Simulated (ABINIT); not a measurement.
# Diamond: how lattice vibrations change the gap

Diamond (C) (space group Fd3̄m, No. 227); a = 3.559 Å. The shift comes from the electron–phonon self-energy, computed by ABINIT with PBEsol and summed on 16 × 16 × 16 phonon wavevectors, taken at the Kohn–Sham energies.

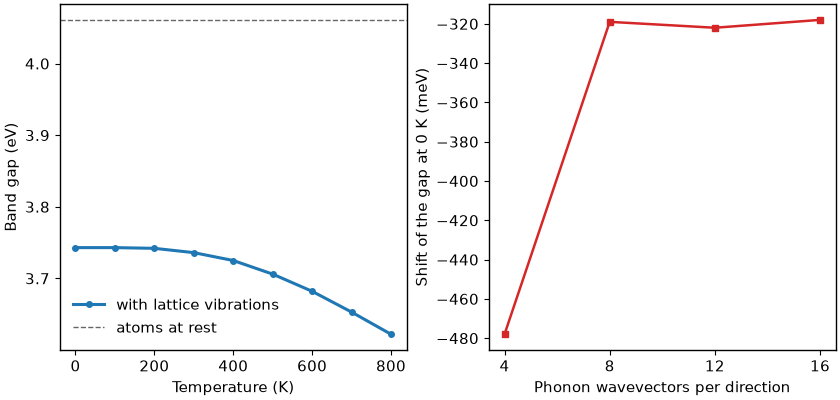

Even at 0 K the zero-point motion lowers the gap by 318 meV. At 300 K the shift is −325 meV. The right panel follows the shift at 0 K from −478 meV on the coarsest mesh of phonon wavevectors to −318 meV on the finest. Thermal expansion is left out, and the gap of the resting crystal, 4.06 eV, is that of PBEsol, which is too small as a rule.

Wall times in the study that this comes from, which may hold more runs than are used here (ABINIT, PBEsol, C, 2 atoms, cutoff 41 Ha, q-mesh 4×4×4), all on 8 MPI ranks of Arm Neoverse N1, shared host:

| run | k-mesh | dense mesh | wall time |
| --- | --- | --- | --- |
| phonons and first-order potentials by linear response | 8×8×8 | – | 3.9 min |
| electron-phonon self-energy | 16×16×16 | 16×16×16 | 19 s |

Each time is that of one step. Some steps read the files of earlier runs, which need not all be listed here.
